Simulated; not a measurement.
## V3Ga: which magnetic order is lowest

Aim: find out whether V3Ga carries moments, and which collinear order costs least.

Program: an electronic-structure code. Level of theory: PBEsol; plane-wave spin-polarised DFT, collinear, default PAW files, self-consistent single point. Results are calculated unless marked as measured.

## Step 1: Set-up

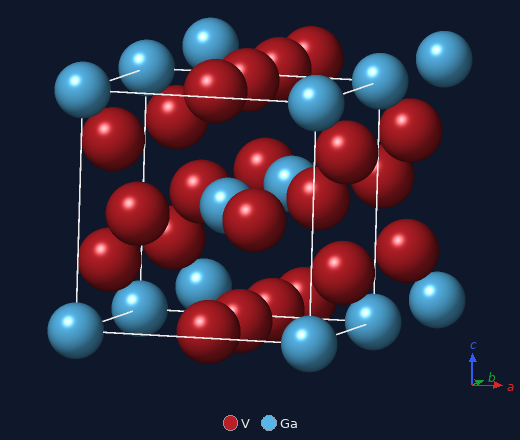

The starting structure, seen slightly off an axis (vanadium red, gallium blue). 1×2×1 cells are drawn. Some periodic images of atoms are drawn too.

## Step 2: Order 1, typed as ferro ++++++

The density is converged from the given moments; the state reached depends on that start.

All moments start parallel, the simplest order.

input.yaml

```yaml
crystal:
  lattice:
    - [4.7643048467, 0.0, 0.0]
    - [0.0, 4.7643048467, 0.0]
    - [0.0, 0.0, 4.7643048467]
  atoms:
    - { symbol: V, position: [0.5, 0.25, 0.0], spin: 1.5 }
    - { symbol: V, position: [0.5, 0.75, 0.0], spin: 1.5 }
    - { symbol: V, position: [0.25, 0.0, 0.5], spin: 1.5 }
    - { symbol: V, position: [0.75, 0.0, 0.5], spin: 1.5 }
    - { symbol: V, position: [0.0, 0.5, 0.25], spin: 1.5 }
    - { symbol: V, position: [0.0, 0.5, 0.75], spin: 1.5 }
    - { symbol: Ga, position: [0.5, 0.5, 0.5] }
    - { symbol: Ga, position: [0.0, 0.0, 0.0] }
magnetization:
  spin_polarized: true
kpoints:
  mp_grid: { grid: [8, 8, 8] }
hamiltonian:
  xc: pbesol
scf:
  occupations: { method: fermi_dirac, width: 0.05 }
checkpoint:
  write: ground.run
  compress: false
  write_wavefunctions: false
  write_every: 100000
```

The run is started by

```
$ dft run input.yaml --threads 4 --pin off --max-ram 8192MiB --backend cpu --events-out ev --progress --plain --runs-dir out
```

Numbers of over 12 decimals in the logs are rounded to 6 here.

Log:

```text
Engine: dft, aarch64-unknown-linux-gnu
Pseudopotentials: kind: paw
Pseudopotential: V, paw, valence charge 13, recommended cutoff 420 eV (normal), V.paw
Pseudopotential: Ga, paw, valence charge 13, recommended cutoff 420 eV (normal), Ga.paw
Functional definition: PBEsol
  exchange = pbesol_x
  correlation = pbesol_c
Crystal: 8 atoms, lattice volume = 108.143 Å³
Basis set: ecut = 420 eV, 2103 PW (Γ)
Bands: 68, of which v1, the nominal top of the filled ones, is band 52 counted from 1 (51 counted from 0)
Symmetry: 48 space group operations
Space group: Pm-3n (ITA 223), of the structure as read, at distance tolerance 4.8e-5 Å
Magnetic group: BNS 223.104 (UNI 1606), of the structure as read, at distance tolerance 4.8e-5 Å
k-points: 35 of 512
Non-local potential: V, projectors of the file, l = 0: 3, l = 1: 2, l = 2: 3, l = 3: 1
Non-local potential: Ga, projectors of the file, l = 0: 2, l = 1: 2, l = 2: 3, l = 3: 1
PAW form: soft (Blöchl's): semilocal exchange-correlation on the pseudo side does not see the compensation charge
PAW frozen core: V, regenerated for the run's functional, and the local potential with it (the file was generated under x = pbe(κ = 0.804, μ = 0.219515), c = pbe(β = 0.066725))
PAW frozen core: Ga, regenerated for the run's functional, and the local potential with it (the file was generated under x = pbe(κ = 0.804, μ = 0.219515), c = pbe(β = 0.066725))
PAW one-centre angular grid: V, 590 points (default); XC on 64 Gauss nodes
PAW one-centre angular grid: Ga, 590 points (default); XC on 64 Gauss nodes
Initial density: superposition of atomic densities (chi_scale 0.1, normalization cell)
Starting moments: Σ|m| = 9 μB on 6 of 8 sites
Initial wavefunctions: pseudopotential atomic-orbital guess
Functional: x = pbesol(κ = 0.804, μ = 0.123457), c = pbesol(β = 0.046)
SCF iter   1: F=—  HF=-24802.863623 eV  |F-HF|=—  |Δ(HF+E_count)|=         —  Δρ=1.08e-1 (↑1.08e-1 ↓4.92e-2)  dr2=6.48e0  dr2_m=5.24e0  M=2.177 μB ∫|m|=2.404 μB  β_m=0.30  ethr=3.10e-3  ⟨swp⟩=5.6  Hψ=15039  notcnv=0
Mixer restart at iter 1: flushing history
preconditioner: auto → Kerker (q_TF=auto, 2.711 Å⁻¹)  [metal: Δε(μ)=0.005 eV  Ē_g=8.775 eV  σ=0.050 eV  W_gap=0.03  n_scr=32 (ndim 8)  ℏωp=26.7 eV  f_vac=0.000  D(μ)=10.61/eV (n_scr^D=146)]
spin=Collinear: Kerker preconditioning applied to the charge; magnetization (m = ρ↑ − ρ↓) channel mixes plain (no charge-response kernel on spin).
SCF iter   2: F=—  HF=-24799.271331 eV  |F-HF|=—  |Δ(HF+E_count)|=    3.59e0  Δρ=6.68e-2 (↑6.68e-2 ↓4.02e-2)  dr2=2.09e0  dr2_m=2.49e0  M=2.320 μB ∫|m|=2.482 μB  β_m=0.55  ethr=3.10e-3  ⟨swp⟩=2.8  Hψ=9012  notcnv=0  defer=452
SCF iter   3: F=—  HF=-24799.543487 eV  |F-HF|=—  |Δ(HF+E_count)|=   2.72e-1  Δρ=1.76e-2 (↑1.21e-2 ↓1.76e-2)  dr2=3.13e-1  dr2_m=1.77e-1  M=2.104 μB ∫|m|=2.151 μB  β_m=0.72  ethr=2.01e-3  ⟨swp⟩=2.1  Hψ=6639  notcnv=0  defer=452
SCF iter   4: F=—  HF=-24799.816612 eV  |F-HF|=—  |Δ(HF+E_count)|=   2.73e-1  Δρ=5.03e-3 (↑5.03e-3 ↓4.95e-3)  dr2=2.35e-2  dr2_m=1.14e-2  M=1.588 μB ∫|m|=1.603 μB  β_m=0.64  ethr=3.01e-4  ⟨swp⟩=2.4  Hψ=7914  notcnv=0  defer=412
SCF iter   5: F=—  HF=-24799.779786 eV  |F-HF|=—  |Δ(HF+E_count)|=   3.68e-2  Δρ=2.38e-3 (↑1.97e-3 ↓2.38e-3)  dr2=6.72e-3  dr2_m=3.52e-3  M=1.404 μB ∫|m|=1.415 μB  β_m=0.73  ethr=2.26e-5  ⟨swp⟩=2.1  Hψ=7857  notcnv=0  defer=387
SCF iter   6: F=—  HF=-24799.789887 eV  |F-HF|=—  |Δ(HF+E_count)|=   1.01e-2  Δρ=2.10e-3 (↑2.10e-3 ↓1.07e-3)  dr2=2.36e-3  dr2_m=2.02e-3  M=1.181 μB ∫|m|=1.188 μB  β_m=0.86  ethr=6.46e-6  ⟨swp⟩=2.0  Hψ=7453  notcnv=0  defer=387
SCF iter   7: F=—  HF=-24799.795513 eV  |F-HF|=—  |Δ(HF+E_count)|=   5.63e-3  Δρ=1.18e-3 (↑1.18e-3 ↓1.03e-3)  dr2=1.27e-4  dr2_m=1.19e-3  M=1.000 μB ∫|m|=1.006 μB  β_m=0.93  ethr=2.27e-6  ⟨swp⟩=3.0  Hψ=8306  notcnv=0  defer=387
SCF iter   8: F=—  HF=-24799.796234 eV  |F-HF|=—  |Δ(HF+E_count)|=   7.22e-4  Δρ=6.07e-4 (↑4.84e-4 ↓6.07e-4)  dr2=1.22e-4  dr2_m=2.73e-4  M=0.701 μB ∫|m|=0.704 μB  β_m=0.97  ethr=1.22e-7  ⟨swp⟩=2.0  Hψ=8566  notcnv=0  defer=387
SCF iter   9: F=—  HF=-24799.796704 eV  |F-HF|=—  |Δ(HF+E_count)|=   4.70e-4  Δρ=2.93e-4 (↑2.93e-4 ↓1.57e-4)  dr2=8.99e-5  dr2_m=2.91e-5  M=0.293 μB ∫|m|=0.294 μB  β_m=0.98  ethr=1.17e-7  ⟨swp⟩=2.1  Hψ=8572  notcnv=0  defer=387
SCF iter  10: F=—  HF=-24799.796725 eV  |F-HF|=—  |Δ(HF+E_count)|=   2.06e-5  Δρ=1.98e-4 (↑1.58e-4 ↓1.98e-4)  dr2=2.67e-6  dr2_m=3.10e-5  M=0.257 μB ∫|m|=0.258 μB  β_m=0.99  ethr=8.64e-8  ⟨swp⟩=2.0  Hψ=7814  notcnv=0  defer=387
SCF iter  11: F=—  HF=-24799.796779 eV  |F-HF|=—  |Δ(HF+E_count)|=   5.42e-5  Δρ=7.09e-5 (↑6.72e-5 ↓7.09e-5)  dr2=2.31e-7  dr2_m=4.62e-6  M=0.107 μB ∫|m|=0.108 μB  β_m=1.00  ethr=2.57e-9  ⟨swp⟩=3.0  Hψ=9764  notcnv=0  defer=387
SCF iter  12: F=—  HF=-24799.796790 eV  |F-HF|=—  |Δ(HF+E_count)|=   1.12e-5  Δρ=1.33e-5 (↑6.22e-6 ↓1.33e-5)  dr2=6.14e-8  dr2_m=7.28e-8  M=0.016 μB ∫|m|=0.016 μB  β_m=1.00  ethr=2.23e-10  ⟨swp⟩=3.0  Hψ=9938  notcnv=0  defer=387
SCF iter  13: F=—  HF=-24799.796791 eV  |F-HF|=—  |Δ(HF+E_count)|=   2.71e-7  Δρ=3.20e-6 (↑1.59e-6 ↓3.20e-6)  dr2=1.55e-8  dr2_m=1.90e-9  M=-0.003 μB ∫|m|=0.003 μB  β_m=1.00  ethr=5.90e-11  ⟨swp⟩=3.0  Hψ=9653  notcnv=0  defer=387
SCF iter  14: F=—  HF=-24799.796791 eV  |F-HF|=—  |Δ(HF+E_count)|=   7.37e-9  Δρ=4.43e-7 (↑4.43e-7 ↓2.76e-7)  dr2=4.49e-10  dr2_m=1.60e-11  M=0.000 μB ∫|m|=0.000 μB  β_m=1.00  ethr=1.49e-11  ⟨swp⟩=2.0  Hψ=8541  notcnv=0  defer=387
SCF iter  15: F=-24799.796791 eV  HF=-24799.796791 eV  |F-HF|=8.73e-11  |Δ(HF+E_count)|=  3.64e-11  Δρ=1.31e-7 (↑1.31e-7 ↓1.19e-7)  dr2=5.27e-11  dr2_m=3.57e-13  M=0.000 μB ∫|m|=0.000 μB  ethr=1.00e-12  ⟨swp⟩=1.0  Hψ=11713  notcnv=0
SCF 1 converged in 15 iterations: F = -24799.796791 eV  dr2 = 5.27e-11
  greatest PAW one-centre occupation: 1.000 electrons in one spin orbital (limit 2), on the V atom at site 5 (counted from 0), in its partial waves of l = 0
WARN: the starting moments were not kept: the SCF closed with an absolute magnetisation of 4.0e-5 μB, where they sum to 9 μB in size (6 sites). That is at most 0.1 of that sum. Measured as dr2_m measures the in/out step, that magnetisation stands 1.3e-10 eV from none, at or under the dr2_threshold of 1.0e-7 eV: it is no larger than a step whose dr2_m would equal this threshold. The system may hold no moment; this SCF [...]
SCF converged after 15 iterations
Magnetization: 0.0000 μB (52.0000 up, 52.0000 down)
Absolute magnetization: 0.0000 μB (∫|ρ↑−ρ↓|, with the PAW one-centre terms)
Spin contamination: 0.0000 ħ² per cell (⟨S²⟩ above its minimum at these occupations)
Per-site moments (μB) at R_I (Å): [(4.722466525358344e-6, 0.982638), (4.722466525464666e-6, 0.982638), (4.72246652556371e-6, 0.982638), (4.722466525510903e-6, 0.982638), (4.7224665255097975e-6, 0.982638), (4.722466525544224e-6, 0.982638), (1.3208177142647306e-7, 1.098623), (1.3208177175244533e-7, 1.098623)]
Free energy (F): -24799.796791 eV
Harris-Foulkes:  -24799.796791 eV  (|F-HF|=8.73e-11)
Internal energy: -24799.666887 eV  (E = F + TS)
E sigma→0 (E₀):  -24799.731839 eV
Entropy (-TS):   -0.129904 eV (-16.238 meV/atom)
Fermi energy:    15.812987 eV
--- Per-component energies (eV) ---
  E_band       = -830.875247
  E_kinetic    = 2255.172624
  E_local      = -8509.455790  (includes V_loc(G=0)·N_el)
  E_nonlocal   = 584.372183
  E_hartree    = 3974.006432
  E_xc         = -918.248490
  E_vxc        = -1110.955802  (∫ρ·V_xc dr)
  E_paw        = -10412.577128  (= ΣΔE_a)
  E_vpaw       = -1998.023083  (= ΣTr[D̂ρ^β])
  E_aug_tail   = 0.001396  (compensation charges beyond the density's cutoff)
  E_ewald      = -11775.562144
  E_core_change = 2.624030  (= ΣΔE_core)
  E_smearing   = -0.129904  (= −TS)
  E_closure    = 0.000000  (closes the sum)
  Σ components = -24799.796791   (vs F -24799.796791, Δ=0.00e0)
```

Run time: 16 s. Hardware: 4 threads of Arm Neoverse V1, shared host; peak memory 0.77 GiB.

Reading the cycles: dr2 is the Hartree energy of the density residual (eV), the measure of convergence; HF is the Harris–Foulkes estimate of the energy, which meets the free energy F at convergence.

The site moment vanishes on all atoms.

The run ends non-magnetic by the rule used here (no moment over 0.15 μB; the largest is 0.000).

## Step 3: Order 2, typed as antiferro +−+−+−

Now an order with opposed moments, at the same cutoff and smearing.

input.yaml, the sections that differ from step 2:

```yaml
crystal:
  lattice:
    - [4.7643048467, 0.0, 0.0]
    - [0.0, 4.7643048467, 0.0]
    - [0.0, 0.0, 4.7643048467]
  atoms:
    - { symbol: V, position: [0.5, 0.25, 0.0], spin: 1.5 }
    - { symbol: V, position: [0.5, 0.75, 0.0], spin: -1.5 }
    - { symbol: V, position: [0.25, 0.0, 0.5], spin: 1.5 }
    - { symbol: V, position: [0.75, 0.0, 0.5], spin: -1.5 }
    - { symbol: V, position: [0.0, 0.5, 0.25], spin: 1.5 }
    - { symbol: V, position: [0.0, 0.5, 0.75], spin: -1.5 }
    - { symbol: Ga, position: [0.5, 0.5, 0.5] }
    - { symbol: Ga, position: [0.0, 0.0, 0.0] }
# magnetization, kpoints, hamiltonian, scf, checkpoint: as in step 2
```

Log:

```text
[...]
Crystal: 8 atoms, lattice volume = 108.143 Å³
Basis set: ecut = 420 eV, 2103 PW (Γ)
Bands: 68, of which v1, the nominal top of the filled ones, is band 52 counted from 1 (51 counted from 0)
Symmetry: 6 space group operations
[...]
k-points: 65 of 512 (time reversal used)
[...]
Starting moments: Σ|m| = 9 μB on 6 of 8 sites
Starting magnetic order: antiferromagnet; an inversion exchanges its spin sublattices: spin-degenerate at every k-point
[...]
SCF iter   1: F=—  HF=-24803.390503 eV  |F-HF|=—  |Δ(HF+E_count)|=         —  Δρ=8.93e-2 (↑8.93e-2 ↓8.93e-2)  dr2=6.82e0  dr2_m=6.12e0  M=0.000 μB ∫|m|=1.626 μB  β_m=0.30  ethr=3.10e-3  ⟨swp⟩=5.3  Hψ=27143  notcnv=0  defer=80
[...]
SCF iter  12: F=-24799.796791 eV  HF=-24799.796791 eV  |F-HF|=1.47e-9  |Δ(HF+E_count)|=  7.60e-10  Δρ=7.20e-7 (↑6.96e-7 ↓7.20e-7)  dr2=1.74e-9  dr2_m=9.56e-12  M=0.000 μB ∫|m|=0.000 μB  ethr=2.61e-12  ⟨swp⟩=1.0  Hψ=24404  notcnv=0
SCF 1 converged in 12 iterations: F = -24799.796791 eV  dr2 = 1.74e-9
[...]
SCF converged after 12 iterations
Magnetization: 0.0000 μB (52.0000 up, 52.0000 down)
Absolute magnetization: 0.0000 μB (∫|ρ↑−ρ↓|, with the PAW one-centre terms)
[...]
Per-site moments (μB) at R_I (Å): [(-4.89061730616584e-6, 0.982638), (5.6253555036158425e-6, 0.982638), (-4.8906173062687865e-6, 0.982638), (5.625355503581657e-6, 0.982638), (-4.8906173063162365e-6, 0.982638), (5.625355503633484e-6, 0.982638), (9.722594312798696e-9, 1.098623), (9.722594430442067e-9, 1.098623)]
Free energy (F): -24799.796791 eV
[...]
Internal energy: -24799.666887 eV  (E = F + TS)
E sigma→0 (E₀):  -24799.731839 eV
Entropy (-TS):   -0.129904 eV (-16.238 meV/atom)
Fermi energy:    15.812975 eV
[...]
--- Band table (eV; the first three rows and the last of 130) ---
  k-point 0 ↑: bands = [... 48 lower, 14.8777, 15.4582, 15.4582, 15.4582, 15.7834, 15.7834, 17.6520, 17.6520, ... 12 higher]
  k-point 1 ↑: bands = [... 48 lower, 14.9102, 15.4532, 15.4958, 15.4958, 15.8115, 15.8245, 17.5808, 17.6238, ... 12 higher]
  k-point 2 ↑: bands = [... 48 lower, 15.0009, 15.4296, 15.5189, 15.5189, 15.8313, 15.8795, 17.2925, 17.5742, ... 12 higher]
  k-point 64 ↓: bands = [... 48 lower, 15.9422, 15.9422, 15.9422, 15.9422, 15.9422, 15.9422, 16.0453, 16.0453, ... 12 higher]
```

The job ended after 2.5 min (4 threads; peak memory 1.2 GiB).

The site moment vanishes on all atoms.

The run ends non-magnetic by the rule used here (no moment over 0.15 μB; the largest is 0.000).

## Step 4: What came out

```
lowest state found        : non-magnetic
starts that kept a moment : 0 of 2
```

None of the 2 starts keeps a moment, so these runs find no magnetism at this level; orders in larger cells may still exist. The runs' energies spread over under 0.001 meV an atom.

Caveats: Only free energies at a smearing of 0.05 eV are compared; with states at the Fermi level the differences shift at zero width. Only 1 distinct collinear end states were compared; further patterns, canted and longer-period orders are not in the ranking. The cell is a computed entry of a database, at its computed volume; whether it is the phase that this substance takes at low temperature was not checked, so the results belong to this structure alone.

[Logs and program files are shortened in this print: banners, set-up blocks, solver, clock and traceback lines can be left out without a mark of their own.]

[Logs are printed without paths, hosts, clocks, repeated set-up lines and the standing remarks that a program may print on its own settings, such as how far it seeks lower states.]

[Hosts, paths, dates, database ids (printed as entryN), source tags and the programs' standing remarks are cut or masked in the printed files.]

[Where a cell is said to come from a database of computed structures, the database is the Materials Project.]
